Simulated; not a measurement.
# ε₂ of MgTe: r²SCAN, LDA and PBE compared

MgTe (space group P6₃mc, No. 186); a = 4.520 Å and c = 7.330 Å. The same cell was run with r²SCAN, LDA and PBE on 9 × 9 × 4 k-points, for independent particles. The plot shows ε₂ for a field along the optic axis.

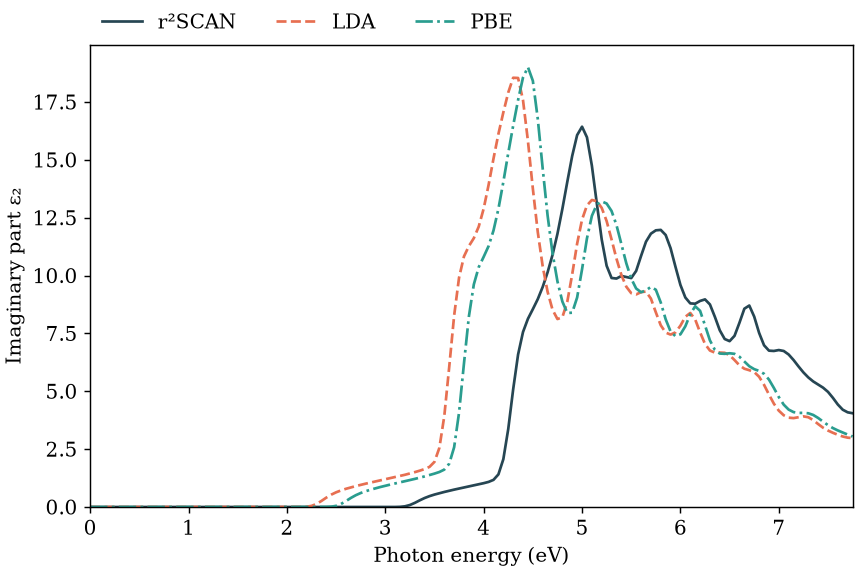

| functional | smallest vertical gap (eV) | ε∞, field along the optic axis |
| --- | --- | --- |
| r²SCAN | 3.27 | 5.36 |
| LDA | 2.32 | 6.44 |
| PBE | 2.56 | 6.17 |

r²SCAN opens the widest vertical gap, 3.27 eV, 0.95 eV more than LDA, and has the lowest ε∞. Moved up by 0.70 eV, the curve of LDA stays within 15 % of the tallest peak from that of r²SCAN. Small bumps can be left over from the k-mesh. The attraction between electron and hole is left out; it would move strength to lower energies. Local fields are left out. These functionals as a rule give too small a gap, while the missing spin–orbit coupling, sizeable for Te, as a rule widens it.

Values given without a source come from calculations.

Wall times of the underlying runs (SCF and optical response, MgTe, 4 atoms, k-mesh 6×6×3, dense mesh 9×9×4), all on 4 threads of AMD EPYC 7R13 (Zen 3), shared host:

| level | cutoff | wall time |
| --- | --- | --- |
| PBE | 420 eV | 64 s |
| LDA | 420 eV | 64 s |
| r2SCAN | 500 eV | 81 s |
